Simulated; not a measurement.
Molecular dynamics of C₃H₃AlN₂ (part 1 of 2)

- system: C₃H₃AlN₂, SMILES [CH3][Al]([C]#N)[C]#N
- method: RKS r2SCAN-d4/6-31G*

The geometry comes from this level: PBE0-D4/def2-TZVP. Figures and captions count atoms from 1; the log counts them from 0 in places.

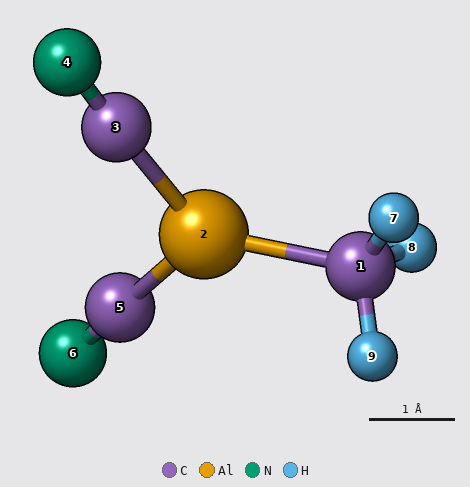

The structure as given in the input (ball-and-stick view, seen at a tilt; atoms are numbered from 1 in the order of the input). Sticks mark near contacts. Bond lengths as drawn: Al–C 1.92 to 1.93 Å, C–H 1.09 Å and C–N 1.15 Å.

Results in brief

- outcome: finished
- mean temperature over the second half: 511 K
- trajectory: 30 steps, 15 fs
- ensemble: nve
- temperature in the input: 1000 K
- time step: 0.5 fs
- potential energy (last step): −12731.2326 eV
- mean-field energy (last step): −12731.1873 eV
- dispersion energy (last step): −0.0453 eV
- SCF solution under orbital rotations (last step): stable
- largest force (length of the vector) (last step): 3.406 eV/Å
- dipole moment (last step): 5.06 D
- hardware: 4 threads of Intel Xeon, 15 GiB of memory available, shared host
- wall time: 26 s (CPU time 91 s)
- peak memory: 0.45 GiB

Remarks

So short a trajectory is not equilibrated.

Input
```yaml
crystal:
  periodic: [false, false, false]
  atoms:
    - {symbol: C, position_ang: [-1.005639, -0.788550, 0.841580]}
    - {symbol: Al, position_ang: [0.275468, 0.180727, -0.212288]}
    - {symbol: C, position_ang: [2.003902, -0.514704, -0.701182]}
    - {symbol: N, position_ang: [3.029152, -0.969374, -0.971443]}
    - {symbol: C, position_ang: [-0.067080, 1.954798, -0.880722]}
    - {symbol: N, position_ang: [-0.312642, 3.015809, -1.261298]}
    - {symbol: H, position_ang: [-0.635443, -1.770883, 1.140368]}
    - {symbol: H, position_ang: [-1.936388, -0.926786, 0.282781]}
    - {symbol: H, position_ang: [-1.262929, -0.227335, 1.745102]}
basis:
  gaussian: {orbitals: "6-31G*"}
hamiltonian: {xc: {name: r2SCAN}, dispersion: d4}
md: {timestep: 0.5 fs, n_steps: 30, ensemble: nve, temperature: 1000, initial_velocities: maxwell_boltzmann, seed: 700}
```

Launched with:
```bash
dft run in.yaml --threads 4 --pin off --events-out ev --progress --plain --max-ram 10444MiB
```

Output
```
Functional definition: r2SCAN
  name "r2SCAN"
  cite "Furness, Kaplan, Ning, Perdew & Sun, J. Phys. Chem. Lett. 11, 8208 (2020) doi:10.1021/acs.jpclett.0c02405"
  cite "Furness, Kaplan, Ning, Perdew & Sun, J. Phys. Chem. Lett. 11, 9248 (2020) doi:10.1021/acs.jpclett.0c03077"
  parent r2scan
  parameter k0 = 0.174
  parameter k1 = 0.065
  parameter a1 = 4.9479
  exchange = r2scan_x(k0 = k0, k1 = k1, a1 = a1)
  correlation = r2scan_c
1173 factors; their error is unknown
mean field evaluation 1: about -12720.4660 eV, gradient 6.9e1 eV
mean field evaluation 2: about -12692.3734 eV, gradient 1.2e2 eV
mean field evaluation 4: about -12731.6910 eV, gradient 5.1e0 eV
mean field evaluation 8: about -12731.7781 eV, gradient 1.6e-1 eV
mean field evaluation 16: about -12731.7249 eV, gradient 2.8e-4 eV
mean field -12731.72494221 eV, -467.8822617533 hartree, gradient 1.7e-5 eV, S^2 0.000000; 0 other end points of the search recorded, 0 dependent functions left out
the calculation of the forces begins
reference -12731.72495366 eV, -467.8822621739 hartree; 24, 24 occupied and 76, 76 virtual orbitals, 1173 factors
md step     0: t =     0.00 fs  T =  1000.0 K  F+E_penalty+E_count = -12731.77039342 eV  E_kin = 0.904820 eV  conserved = -12730.86557343 eV  (29 SCF iters)
these checks for a lower state are left out or cut short: starts, cluster_reference, orbital_swaps, neighbouring_geometries, increment
1173 factors; their error is unknown
mean field -12731.71287405 eV, -467.8818182563 hartree, gradient 1.9e-5 eV, S^2 0.000000; 0 other end points of the search recorded, 0 dependent functions left out
the calculation of the forces begins
reference -12731.71288551 eV, -467.8818186776 hartree; 24, 24 occupied and 76, 76 virtual orbitals, 1173 factors
md step     1: t =     0.50 fs  T =   986.8 K  F+E_penalty+E_count = -12731.75833016 eV  E_kin = 0.892920 eV  conserved = -12730.86541062 eV  (32 SCF iters, 3 dispersion substeps)
[... from here on the SCF iterations and repeated set-up lines of each step are left out, up to the last step ...]
md step     2: t =     1.00 fs  T =   962.9 K  F+E_penalty+E_count = -12731.73642855 eV  E_kin = 0.871252 eV  conserved = -12730.86517618 eV  (32 SCF iters, 3 dispersion substeps)
md step     3: t =     1.50 fs  T =   932.1 K  F+E_penalty+E_count = -12731.70832386 eV  E_kin = 0.843378 eV  conserved = -12730.86494560 eV  (32 SCF iters, 3 dispersion substeps)
md step     4: t =     2.00 fs  T =   898.3 K  F+E_penalty+E_count = -12731.67760604 eV  E_kin = 0.812807 eV  conserved = -12730.86479930 eV  (32 SCF iters, 3 dispersion substeps)
md step     5: t =     2.50 fs  T =   864.1 K  F+E_penalty+E_count = -12731.64660439 eV  E_kin = 0.781824 eV  conserved = -12730.86478067 eV  (32 SCF iters, 3 dispersion substeps)
md step     6: t =     3.00 fs  T =   829.8 K  F+E_penalty+E_count = -12731.61573069 eV  E_kin = 0.750860 eV  conserved = -12730.86487035 eV  (31 SCF iters, 3 dispersion substeps)
md step     7: t =     3.50 fs  T =   794.4 K  F+E_penalty+E_count = -12731.58375533 eV  E_kin = 0.718758 eV  conserved = -12730.86499732 eV  (32 SCF iters, 3 dispersion substeps)
md step     8: t =     4.00 fs  T =   755.7 K  F+E_penalty+E_count = -12731.54887042 eV  E_kin = 0.683795 eV  conserved = -12730.86507587 eV  (32 SCF iters, 3 dispersion substeps)
md step     9: t =     4.50 fs  T =   712.8 K  F+E_penalty+E_count = -12731.50997910 eV  E_kin = 0.644930 eV  conserved = -12730.86504904 eV  (32 SCF iters, 3 dispersion substeps)
md step    10: t =     5.00 fs  T =   666.1 K  F+E_penalty+E_count = -12731.46757918 eV  E_kin = 0.602671 eV  conserved = -12730.86490801 eV  (32 SCF iters, 3 dispersion substeps)
md step    11: t =     5.50 fs  T =   618.1 K  F+E_penalty+E_count = -12731.42393008 eV  E_kin = 0.559245 eV  conserved = -12730.86468497 eV  (31 SCF iters, 3 dispersion substeps)
md step    12: t =     6.00 fs  T =   572.6 K  F+E_penalty+E_count = -12731.38257360 eV  E_kin = 0.518138 eV  conserved = -12730.86443581 eV  (32 SCF iters, 3 dispersion substeps)
md step    13: t =     6.50 fs  T =   534.1 K  F+E_penalty+E_count = -12731.34747730 eV  E_kin = 0.483258 eV  conserved = -12730.86421913 eV  (32 SCF iters, 3 dispersion substeps)
md step    14: t =     7.00 fs  T =   506.2 K  F+E_penalty+E_count = -12731.32211129 eV  E_kin = 0.458029 eV  conserved = -12730.86408256 eV  (32 SCF iters, 3 dispersion substeps)
md step    15: t =     7.50 fs  T =   491.4 K  F+E_penalty+E_count = -12731.30868157 eV  E_kin = 0.444625 eV  conserved = -12730.86405610 eV  (32 SCF iters, 3 dispersion substeps)
md step    16: t =     8.00 fs  T =   490.1 K  F+E_penalty+E_count = -12731.30763772 eV  E_kin = 0.443488 eV  conserved = -12730.86414994 eV  (32 SCF iters, 3 dispersion substeps)
md step    17: t =     8.50 fs  T =   500.8 K  F+E_penalty+E_count = -12731.31750428 eV  E_kin = 0.453151 eV  conserved = -12730.86435309 eV  (32 SCF iters, 3 dispersion substeps)
md step    18: t =     9.00 fs  T =   519.9 K  F+E_penalty+E_count = -12731.33505177 eV  E_kin = 0.470416 eV  conserved = -12730.86463541 eV  (31 SCF iters, 3 dispersion substeps)
md step    19: t =     9.50 fs  T =   542.5 K  F+E_penalty+E_count = -12731.35578789 eV  E_kin = 0.490839 eV  conserved = -12730.86494909 eV  (32 SCF iters, 3 dispersion substeps)
md step    20: t =    10.00 fs  T =   563.1 K  F+E_penalty+E_count = -12731.37472642 eV  E_kin = 0.509492 eV  conserved = -12730.86523427 eV  (32 SCF iters, 3 dispersion substeps)
md step    21: t =    10.50 fs  T =   576.8 K  F+E_penalty+E_count = -12731.38733499 eV  E_kin = 0.521903 eV  conserved = -12730.86543154 eV  (32 SCF iters, 3 dispersion substeps)
md step    22: t =    11.00 fs  T =   580.2 K  F+E_penalty+E_count = -12731.39047721 eV  E_kin = 0.524982 eV  conserved = -12730.86549514 eV  (32 SCF iters, 3 dispersion substeps)
md step    23: t =    11.50 fs  T =   572.1 K  F+E_penalty+E_count = -12731.38310501 eV  E_kin = 0.517692 eV  conserved = -12730.86541348 eV  (32 SCF iters, 3 dispersion substeps)
md step    24: t =    12.00 fs  T =   553.9 K  F+E_penalty+E_count = -12731.36642154 eV  E_kin = 0.501202 eV  conserved = -12730.86521953 eV  (32 SCF iters, 3 dispersion substeps)
md step    25: t =    12.50 fs  T =   528.7 K  F+E_penalty+E_count = -12731.34336905 eV  E_kin = 0.478387 eV  conserved = -12730.86498157 eV  (32 SCF iters, 3 dispersion substeps)
md step    26: t =    13.00 fs  T =   500.4 K  F+E_penalty+E_count = -12731.31757690 eV  E_kin = 0.452801 eV  conserved = -12730.86477611 eV  (32 SCF iters, 3 dispersion substeps)
md step    27: t =    13.50 fs  T =   472.5 K  F+E_penalty+E_count = -12731.29219933 eV  E_kin = 0.427548 eV  conserved = -12730.86465103 eV  (32 SCF iters, 3 dispersion substeps)
md step    28: t =    14.00 fs  T =   447.1 K  F+E_penalty+E_count = -12731.26918632 eV  E_kin = 0.404581 eV  conserved = -12730.86460497 eV  (32 SCF iters, 3 dispersion substeps)
md step    29: t =    14.50 fs  T =   425.2 K  F+E_penalty+E_count = -12731.24928373 eV  E_kin = 0.384685 eV  conserved = -12730.86459881 eV  (32 SCF iters, 3 dispersion substeps)
these checks for a lower state are left out or cut short: starts, cluster_reference, orbital_swaps, neighbouring_geometries, increment
1173 factors; their error is unknown
mean field -12731.18732794 eV, -467.8625047930 hartree, gradient 2.1e-5 eV, S^2 0.000000; 0 other end points of the search recorded, 0 dependent functions left out
the calculation of the forces begins
reference -12731.18733968 eV, -467.8625052244 hartree; 24, 24 occupied and 76, 76 virtual orbitals, 1173 factors
1173 factors; their error is unknown
mean field evaluation 256: about -12724.3215 eV, gradient 5.5e1 eV
mean field -12731.18732794 eV, -467.8625047930 hartree, gradient 2.3e-5 eV, S^2 0.000000; 1 other end points of the search recorded, 0 dependent functions left out
the calculation of the forces begins
reference -12731.18733968 eV, -467.8625052244 hartree; 24, 24 occupied and 76, 76 virtual orbitals, 1173 factors
md step    30: t =    15.00 fs  T =   406.7 K  F+E_penalty+E_count = -12731.23260758 eV  E_kin = 0.368021 eV  conserved = -12730.86458649 eV  (31 SCF iters, 3 dispersion substeps)
```

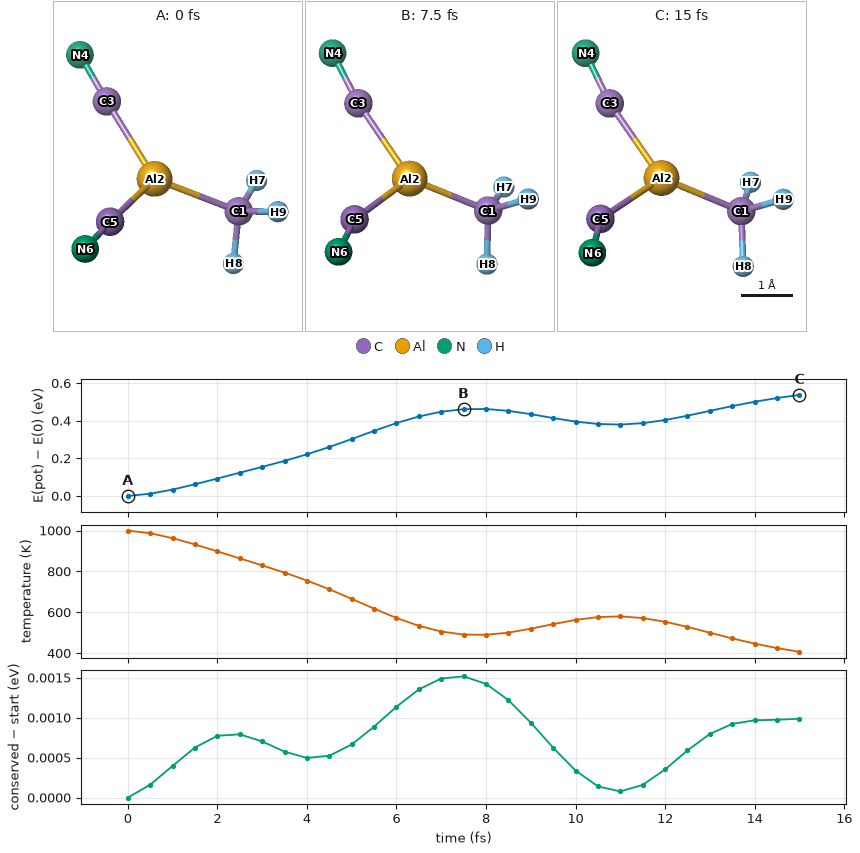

Frames of the molecular dynamics (ball-and-stick, seen at a tilt) above the curves, on which the letters mark them. The trajectory kept here has 31 frames over 15 fs. The temperature starts at 1000 K, ranges from 407 to 1000 K and averages 511 K over the second half. The potential energy ends 0.538 eV above its first value. The conserved quantity stays within 0.0015 eV. After an unweighted best fit of the last frame on the first, the root-mean-square displacement is 0.20 Å, and H8 has moved furthest (0.35 Å).

```
Total energy: -12731.23261932 eV, -467.8641692206 hartree
Atom 0 at    -0.996158    -0.807951     0.813429 Å, force    -0.300291     0.477092     1.027683 eV/Å
Atom 1 at     0.262543     0.161868    -0.146771 Å, force     1.416029     1.974748    -2.386844 eV/Å
Atom 2 at     1.968347    -0.575949    -0.755417 Å, force    -1.861616     0.636335     0.819864 eV/Å
Atom 3 at     3.046192    -0.954611    -0.926090 Å, force     1.640774    -0.629705    -0.414453 eV/Å
Atom 4 at     0.078581     2.010388    -1.081201 Å, force     0.137796    -2.783894     1.548303 eV/Å
Atom 5 at    -0.419158     3.051634    -1.193355 Å, force    -0.396098     1.409200    -0.433115 eV/Å
Atom 6 at    -0.596569    -1.822507     0.914007 Å, force    -0.811713    -0.275133    -0.291622 eV/Å
Atom 7 at    -2.011586    -0.588710     0.471764 Å, force    -0.100391    -0.926289    -0.455181 eV/Å
Atom 8 at    -1.062242    -0.413392     1.824950 Å, force     0.275509     0.117647     0.585364 eV/Å
Dipole moment:    -0.628099    -0.538066     0.652004 e Å
```

Trajectory as extended XYZ (Å, eV, eV/Å), 22 of the 31 frames kept, from step=0 to step=30
```
9
Properties=species:S:1:pos:R:3:forces:R:3 step=0 time_fs=0.0 energy=-12731.77039 temperature=1000.0
C    -1.0056   -0.7885    0.8416    0.0498   0.0386  -0.0390
Al    0.2755    0.1807   -0.2123    0.0803   0.0563  -0.0676
C     2.0039   -0.5147   -0.7012   -1.6485   0.7135   0.4439
N     3.0292   -0.9694   -0.9714    1.7162  -0.7524  -0.4566
C    -0.0671    1.9548   -0.8807    0.3784  -1.7019   0.6188
N    -0.3126    3.0158   -1.2613   -0.4030   1.7747  -0.6403
H    -0.6354   -1.7709    1.1404    0.0148  -0.1308   0.0557
H    -1.9364   -0.9268    0.2828   -0.1299  -0.0363  -0.0368
H    -1.2629   -0.2273    1.7451   -0.0581   0.0383   0.1219
9
Properties=species:S:1:pos:R:3:forces:R:3 step=1 time_fs=0.5 energy=-12731.75833 temperature=986.8
C    -1.0032   -0.7858    0.8393    0.1499  -0.1877  -0.2384
Al    0.2734    0.1786   -0.2079    0.2252   0.1742  -0.2651
C     2.0028   -0.5167   -0.7038   -1.7580   0.7538   0.4900
N     3.0297   -0.9688   -0.9697    1.7963  -0.7833  -0.4777
C    -0.0606    1.9563   -0.8889    0.3647  -1.7532   0.6673
N    -0.3173    3.0187   -1.2590   -0.3959   1.7380  -0.6258
H    -0.6504   -1.7741    1.1244    0.1739  -0.2281   0.1388
H    -1.9285   -0.9362    0.2848   -0.3261   0.0906  -0.0972
H    -1.2373   -0.2316    1.7407   -0.2300   0.1958   0.4082
9
Properties=species:S:1:pos:R:3:forces:R:3 step=3 time_fs=1.5 energy=-12731.70832 temperature=932.1
C    -0.9984   -0.7803    0.8345    0.2523  -0.6600  -0.5312
Al    0.2694    0.1743   -0.1992    0.5100   0.4042  -0.6568
C     1.9996   -0.5203   -0.7088   -1.6886   0.7086   0.5083
N     3.0316   -0.9680   -0.9663    1.6877  -0.7273  -0.4503
C    -0.0474    1.9581   -0.9048    0.2479  -1.5165   0.6542
N    -0.3267    3.0254   -1.2547   -0.2981   1.3485  -0.4943
H    -0.6788   -1.7824    1.0935    0.4453  -0.3292   0.2701
H    -1.9156   -0.9540    0.2880   -0.6496   0.3439  -0.1713
H    -1.1881   -0.2385    1.7355   -0.5069   0.4278   0.8713
9
Properties=species:S:1:pos:R:3:forces:R:3 step=4 time_fs=2.0 energy=-12731.67761 temperature=898.3
C    -0.9958   -0.7778    0.8320    0.2274  -0.8847  -0.5705
Al    0.2675    0.1722   -0.1950    0.6485   0.5182  -0.8489
C     1.9975   -0.5219   -0.7111   -1.5150   0.6268   0.4839
N     3.0330   -0.9678   -0.9648    1.5038  -0.6441  -0.4055
C    -0.0408    1.9586   -0.9126    0.1454  -1.2506   0.6053
N    -0.3315    3.0291   -1.2526   -0.2071   1.0170  -0.3902
H    -0.6916   -1.7876    1.0790    0.5491  -0.3170   0.3145
H    -1.9113   -0.9619    0.2891   -0.7514   0.4683  -0.1728
H    -1.1652   -0.2405    1.7358   -0.6006   0.4661   0.9842
```
